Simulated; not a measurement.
Geometry relaxation of CdTe (part 1 of 2)

The run: geometry relaxation of CdTe (2 atoms in the cell). Method and program: DFT PBE, scalar-relativistic, plane waves, PAW, PAW set soft_1, no spin polarisation.

The structure derives from an entry of the Crystallography Open Database.

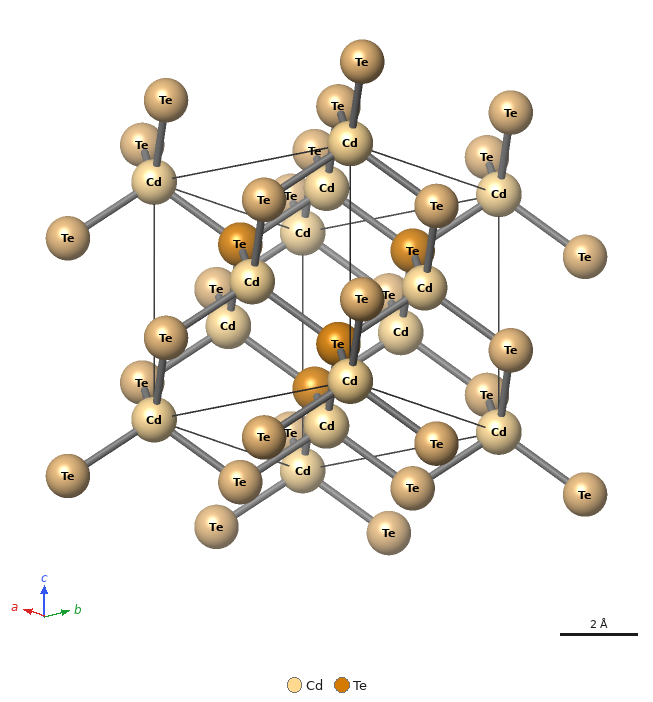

**Figure 1.** The starting structure (ball-and-stick view of the cell 4 times as large as that of the calculation, set on its symmetry axes, seen at an oblique angle; neighbours outside the cell are drawn fainter). An atom can appear more than once, as a periodic image. Near neighbours in the periodic cell (some may lie outside the picture): Cd has 4 Te at 2.78 Å; Te has 4 Cd at 2.78 Å.

## Input
```yaml
crystal:
  lattice:
    - [0.0, 3.205, 3.205]
    - [3.205, 0.0, 3.205]
    - [3.205, 3.205, 0.0]
  atoms:
    - { symbol: Cd, position: [0.0, 0.0, 0.0] }
    - { symbol: Te, position: [0.75, 0.75, 0.75] }
basis:
  ecutwfc: 420
kpoints:
  mp_grid: { grid: [8, 8, 8] }
hamiltonian:
  xc: pbe
  pseudopotentials: { kind: paw, paw: { folder: soft_1 } }
scf:
  occupations: { method: gaussian, width: 0.02 }
output:
  forces: true
  stress: true
  eigenvalues: true
relax:
  adjacent_minimum: "off"
  f_tol: 0.005
  max_steps: 80
  cell: { stress_tol: 0.05 }
```

Launch command:
```bash
dft run input.yaml --threads 1 --pin off --max-ram 3072MiB --backend cpu --events-out ev --progress --plain --runs-dir out
```

## Output
```
Engine: dft, x86_64-unknown-linux-gnu
Pseudopotentials: kind: paw
Pseudopotential: Cd, paw, valence charge 20, recommended cutoff 420 eV (normal), [file]
Pseudopotential: Te, paw, valence charge 16, recommended cutoff 420 eV (normal), [file]
Functional definition: PBE
  parameter kappa = 0.804
  parameter beta = 0.06672455060314922
  exchange = pbe_x(kappa = kappa, mu = beta*pi^2/3)
  correlation = pbe_c(beta = beta)
Crystal: 2 atoms, lattice volume = 65.844 Å³
Basis set: ecut = 420 eV, 1243 PW (Γ), exchange–correlation on 64×64×64 points (8 copies of the dense FFT grid, shifted against one another)
Bands: 22, of which v1, the nominal top of the filled ones, is band 18 counted from 1 (17 counted from 0)
Symmetry: 24 space group operations
Space group: F-43m (ITA 216), of the structure as read, at distance tolerance 4.0e-5 Å
k-points: 29 of 512 (time reversal used)
Non-local potential: Cd, projectors of the file, l = 0: 3, l = 1: 2, l = 2: 2, l = 3: 1
Non-local potential: Te, projectors of the file, l = 0: 2, l = 1: 2, l = 2: 2, l = 3: 1
PAW form: soft (Blöchl's): semilocal exchange-correlation on the pseudo side does not see the compensation charge
PAW one-centre angular grid: Cd, 590 points (default); XC on 64 Gauss nodes
PAW one-centre angular grid: Te, 590 points (default); XC on 64 Gauss nodes
Initial density: superposition of atomic densities (chi_scale 0.1, normalization cell, long waves kept (reshape's long-wave potential 0.00 eV rms))
Initial wavefunctions: pseudopotential atomic-orbital guess
Functional: x = pbe(κ = 0.804, μ = 0.2195149727645171), c = pbe(β = 0.06672455060314922)
SCF iter   1: F=—  HF=-15235.445214 eV  |F-HF|=—  |Δ(HF+E_count)|=         —  Δρ=2.11e-2  dr2=2.02e-1  ethr=3.10e-3  ⟨swp⟩=7.4  Hψ=3284  notcnv=0
preconditioner: auto → none  [insulator: Δε(μ)=0.776 eV  Ē_g=11.726 eV  σ=0.020 eV  W_gap=1.00  n_scr=14 (ndim 8)  ℏωp=19.4 eV  f_vac=0.142  D(μ)=0.00/eV (n_scr^D=0)  ε∞_Penn≈3.7]
SCF iter   2: F=—  HF=-15235.422421 eV  |F-HF|=—  |Δ(HF+E_count)|=   2.28e-2  Δρ=9.09e-3  dr2=4.42e-2  ethr=5.62e-4  ⟨swp⟩=4.0  Hψ=1613  notcnv=0
SCF iter   3: F=—  HF=-15235.425060 eV  |F-HF|=—  |Δ(HF+E_count)|=   2.64e-3  Δρ=4.39e-3  dr2=7.78e-3  ethr=1.23e-4  ⟨swp⟩=2.9  Hψ=1037  notcnv=0
SCF iter   4: F=—  HF=-15235.426134 eV  |F-HF|=—  |Δ(HF+E_count)|=   1.07e-3  Δρ=5.60e-4  dr2=8.15e-5  ethr=2.16e-5  ⟨swp⟩=2.0  Hψ=1218  notcnv=0
SCF iter   5: F=—  HF=-15235.426173 eV  |F-HF|=—  |Δ(HF+E_count)|=   3.92e-5  Δρ=1.31e-4  dr2=7.63e-6  ethr=2.26e-7  ⟨swp⟩=2.0  Hψ=1131  notcnv=0
SCF iter   6: F=—  HF=-15235.426174 eV  |F-HF|=—  |Δ(HF+E_count)|=   9.59e-7  Δρ=3.08e-5  dr2=4.11e-7  ethr=2.12e-8  ⟨swp⟩=2.0  Hψ=1044  notcnv=0
SCF iter   7: F=-15235.426174 eV  HF=-15235.426174 eV  |F-HF|=1.60e-8  |Δ(HF+E_count)|=   1.51e-7  Δρ=4.16e-6  dr2=9.59e-9  ethr=2.78e-10  ⟨swp⟩=7.0  Hψ=3052  notcnv=0
SCF 1 converged in 7 iterations: F = -15235.426174 eV  dr2 = 9.59e-9
  greatest PAW one-centre occupation: 1.000 electrons in one spin orbital (limit 2), on the Cd atom at site 0 (counted from 0), in its partial waves of l = 0
relax step   1: F+E_penalty+E_count = -15235.42617446 eV  Δ(F+E_penalty+E_count) = +0.000e0 eV  max|allowed force component| = 1.573e-16 eV/Å  Δτ_max = 0.0000 Å  P = +4.249 GPa  Ω = 65.844 Å³  (7 SCF iters, dr2 threshold 1.00e-7 eV, accepted)
Crystal: 2 atoms, lattice volume = 76.165 Å³
Basis set: ecut = 420 eV, 1459 PW (Γ), exchange–correlation on 64×64×64 points (8 copies of the dense FFT grid, shifted against one another)
Initial density: handed on by an earlier stage of this run
Initial wavefunctions: those handed on with the density
iter 1 solved again at ethr=1.57e-5 eV; its pass at ethr=3.10e-3 eV (dr2=5.64e-3 eV) is discarded
SCF iter   1: F=—  HF=-15235.485969 eV  |F-HF|=—  |Δ(HF+E_count)|=         —  Δρ=2.98e-3  dr2=5.76e-3  ethr=1.57e-5  ⟨swp⟩=2.2  Hψ=4652  notcnv=0
preconditioner: auto → none  [insulator: Δε(μ)=0.470 eV  Ē_g=10.980 eV  σ=0.020 eV  W_gap=1.00  n_scr=14 (ndim 8)  ℏωp=18.1 eV  f_vac=0.232  D(μ)=0.00/eV (n_scr^D=0)  ε∞_Penn≈3.7]
SCF iter   2: F=—  HF=-15235.486456 eV  |F-HF|=—  |Δ(HF+E_count)|=   4.86e-4  Δρ=1.21e-3  dr2=1.08e-3  ethr=1.57e-5  ⟨swp⟩=2.9  Hψ=975  notcnv=0
SCF iter   3: F=—  HF=-15235.487001 eV  |F-HF|=—  |Δ(HF+E_count)|=   5.45e-4  Δρ=4.95e-4  dr2=1.45e-4  ethr=3.01e-6  ⟨swp⟩=2.1  Hψ=1017  notcnv=0
SCF iter   4: F=—  HF=-15235.486958 eV  |F-HF|=—  |Δ(HF+E_count)|=   4.24e-5  Δρ=1.11e-4  dr2=7.78e-6  ethr=4.02e-7  ⟨swp⟩=2.0  Hψ=1159  notcnv=0
SCF iter   5: F=—  HF=-15235.486960 eV  |F-HF|=—  |Δ(HF+E_count)|=   1.40e-6  Δρ=3.03e-5  dr2=7.15e-7  ethr=2.16e-8  ⟨swp⟩=3.0  Hψ=1222  notcnv=0
SCF iter   6: F=-15235.486960 eV  HF=-15235.486960 eV  |F-HF|=6.54e-8  |Δ(HF+E_count)|=   7.04e-7  Δρ=5.38e-6  dr2=2.29e-8  ethr=5.56e-10  ⟨swp⟩=7.4  Hψ=2940  notcnv=0
SCF 2 converged in 6 iterations: F = -15235.486960 eV  dr2 = 2.29e-8
relax step   2: F+E_penalty+E_count = -15235.48696047 eV  Δ(F+E_penalty+E_count) = -6.079e-2 eV  max|allowed force component| = 4.279e-17 eV/Å  Δτ_max = 0.0000 Å  P = -1.526 GPa  Ω = 76.165 Å³  energy of the carried Pulay correction = -1.564e-3 eV  (6 SCF iters, dr2 threshold 2.00e-7 eV, accepted)
Crystal: 2 atoms, lattice volume = 73.136 Å³
iter 1 solved again at ethr=9.00e-7 eV; its pass at ethr=3.10e-3 eV (dr2=3.24e-4 eV) is discarded
SCF iter   1: F=—  HF=-15235.505005 eV  |F-HF|=—  |Δ(HF+E_count)|=         —  Δρ=7.48e-4  dr2=3.62e-4  ethr=9.00e-7  ⟨swp⟩=3.2  Hψ=4607  notcnv=0
preconditioner: auto → none  [insulator: Δε(μ)=0.549 eV  Ē_g=11.118 eV  σ=0.020 eV  W_gap=1.00  n_scr=14 (ndim 8)  ℏωp=18.4 eV  f_vac=0.204  D(μ)=0.00/eV (n_scr^D=0)  ε∞_Penn≈3.7]
SCF iter   2: F=—  HF=-15235.505018 eV  |F-HF|=—  |Δ(HF+E_count)|=   1.36e-5  Δρ=3.46e-4  dr2=7.31e-5  ethr=9.00e-7  ⟨swp⟩=1.6  Hψ=658  notcnv=0
SCF iter   3: F=—  HF=-15235.505032 eV  |F-HF|=—  |Δ(HF+E_count)|=   1.40e-5  Δρ=7.59e-5  dr2=8.19e-6  ethr=2.03e-7  ⟨swp⟩=2.0  Hψ=899  notcnv=0
SCF iter   4: F=—  HF=-15235.505030 eV  |F-HF|=—  |Δ(HF+E_count)|=   2.38e-6  Δρ=2.88e-5  dr2=6.10e-7  ethr=2.28e-8  ⟨swp⟩=2.1  Hψ=1047  notcnv=0
SCF iter   5: F=-15235.505030 eV  HF=-15235.505030 eV  |F-HF|=1.56e-9  |Δ(HF+E_count)|=   1.73e-8  Δρ=9.91e-6  dr2=5.03e-8  ethr=5.56e-10  ⟨swp⟩=7.0  Hψ=2956  notcnv=0
SCF 3 converged in 5 iterations: F = -15235.505030 eV  dr2 = 5.03e-8
relax step   3: F+E_penalty+E_count = -15235.50503002 eV  Δ(F+E_penalty+E_count) = -1.807e-2 eV  max|allowed force component| = 3.238e-17 eV/Å  Δτ_max = 0.0000 Å  P = -0.292 GPa  Ω = 73.136 Å³  energy of the carried Pulay correction = -1.144e-3 eV  (5 SCF iters, dr2 threshold 2.00e-7 eV, accepted)
Crystal: 2 atoms, lattice volume = 72.456 Å³
Basis set: ecut = 420 eV, 1411 PW (Γ), exchange–correlation on 64×64×64 points (8 copies of the dense FFT grid, shifted against one another)
iter 1 solved again at ethr=2.75e-7 eV; its pass at ethr=3.10e-3 eV (dr2=9.91e-5 eV) is discarded
SCF iter   1: F=—  HF=-15235.505692 eV  |F-HF|=—  |Δ(HF+E_count)|=         —  Δρ=1.79e-4  dr2=2.02e-5  ethr=2.75e-7  ⟨swp⟩=3.2  Hψ=4097  notcnv=0
preconditioner: auto → none  [insulator: Δε(μ)=0.582 eV  Ē_g=11.153 eV  σ=0.020 eV  W_gap=1.00  n_scr=14 (ndim 8)  ℏωp=18.5 eV  f_vac=0.204  D(μ)=0.00/eV (n_scr^D=0)  ε∞_Penn≈3.8]
SCF iter   2: F=—  HF=-15235.505692 eV  |F-HF|=—  |Δ(HF+E_count)|=   5.17e-8  Δρ=8.16e-5  dr2=4.19e-6  ethr=5.61e-8  ⟨swp⟩=1.2  Hψ=645  notcnv=0
SCF iter   3: F=—  HF=-15235.505694 eV  |F-HF|=—  |Δ(HF+E_count)|=   1.93e-6  Δρ=1.47e-5  dr2=2.55e-7  ethr=1.16e-8  ⟨swp⟩=2.0  Hψ=899  notcnv=0
SCF iter   4: F=-15235.505694 eV  HF=-15235.505694 eV  |F-HF|=2.26e-9  |Δ(HF+E_count)|=   6.26e-8  Δρ=4.87e-6  dr2=1.81e-8  ethr=5.56e-10  ⟨swp⟩=6.9  Hψ=2796  notcnv=0
SCF 4 converged in 4 iterations: F = -15235.505694 eV  dr2 = 1.81e-8
relax step   4: F+E_penalty+E_count = -15235.50569428 eV  Δ(F+E_penalty+E_count) = -6.643e-4 eV  max|allowed force component| = 9.714e-17 eV/Å  Δτ_max = 0.0000 Å  P = +0.029 GPa  Ω = 72.456 Å³  energy of the carried Pulay correction = -1.045e-3 eV  (4 SCF iters, dr2 threshold 2.00e-7 eV, accepted)
Initial wavefunctions: pseudopotential atomic-orbital guess (no wavefunctions were taken with the density)
iter 1 solved again at ethr=2.60e-7 eV; its pass at ethr=3.10e-3 eV (dr2=9.35e-5 eV) is discarded
SCF iter   1: F=—  HF=-15235.505909 eV  |F-HF|=—  |Δ(HF+E_count)|=         —  Δρ=1.87e-4  dr2=2.33e-6  ethr=2.60e-7  ⟨swp⟩=3.7  Hψ=5085  notcnv=0
preconditioner: auto → none  [insulator: Δε(μ)=0.585 eV  Ē_g=11.153 eV  σ=0.020 eV  W_gap=1.00  n_scr=14 (ndim 8)  ℏωp=18.5 eV  f_vac=0.204  D(μ)=0.00/eV (n_scr^D=0)  ε∞_Penn≈3.8]
SCF iter   2: F=—  HF=-15235.506389 eV  |F-HF|=—  |Δ(HF+E_count)|=   4.80e-4  Δρ=8.89e-5  dr2=6.72e-7  ethr=6.47e-9  ⟨swp⟩=2.0  Hψ=1164  notcnv=0
SCF iter   3: F=—  HF=-15235.506535 eV  |F-HF|=—  |Δ(HF+E_count)|=   1.46e-4  Δρ=3.14e-5  dr2=1.47e-7  ethr=1.87e-9  ⟨swp⟩=2.0  Hψ=886  notcnv=0
SCF iter   4: F=—  HF=-15235.506552 eV  |F-HF|=—  |Δ(HF+E_count)|=   1.64e-5  Δρ=6.39e-6  dr2=5.43e-9  ethr=4.07e-10  ⟨swp⟩=2.0  Hψ=1139  notcnv=0
SCF iter   5: F=—  HF=-15235.506552 eV  |F-HF|=—  |Δ(HF+E_count)|=   7.14e-7  Δρ=1.55e-6  dr2=2.96e-10  ethr=1.51e-11  ⟨swp⟩=2.0  Hψ=899  notcnv=0
SCF iter   6: F=-15235.506552 eV  HF=-15235.506552 eV  |F-HF|=2.09e-10  |Δ(HF+E_count)|=   3.81e-8  Δρ=1.68e-7  dr2=6.77e-12  ethr=1.00e-12  ⟨swp⟩=5.7  Hψ=3389  notcnv=0
SCF 5 converged in 6 iterations: F = -15235.506552 eV  dr2 = 6.77e-12
relax step   5: F+E_penalty+E_count = -15235.50655241 eV  Δ(F+E_penalty+E_count) = -8.581e-4 eV  max|allowed force component| = 5.089e-17 eV/Å  Δτ_max = 0.0000 Å  P = +0.017 GPa  Ω = 72.456 Å³  stress off target by 1.73e-2 GPa  SCF on the basis re-selected at this cell (its energy is not comparable with the rows above)  (6 SCF iters)
```

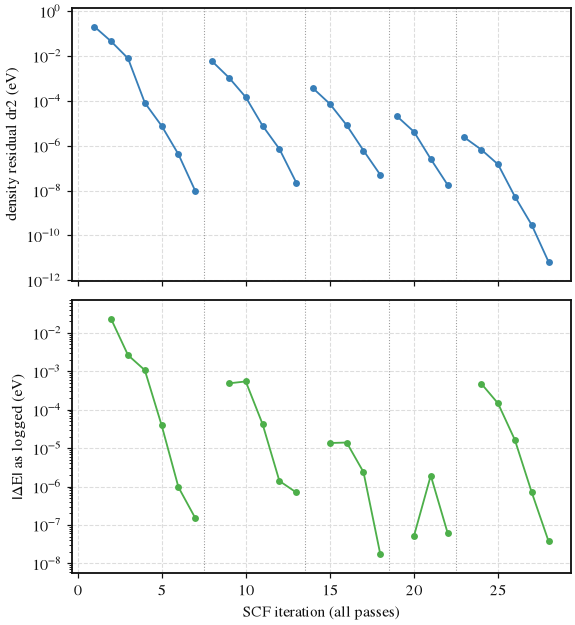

**Figure 2.** Convergence of the self-consistent field: density residual dr2 and size of the energy change against the SCF iteration. The dotted lines part the SCF passes of the relaxation: geometry steps, rejected trials and re-solves on a re-selected basis. The 5 passes take 4 to 7 iterations each, 28 in all.

Timing: a run of the PBE cell relaxation behind this (2 atoms in its input) took 23 s of wall time on one thread of Arm Neoverse V2, with a peak memory of 0.36 GiB. The host was shared, and the program was a development build.
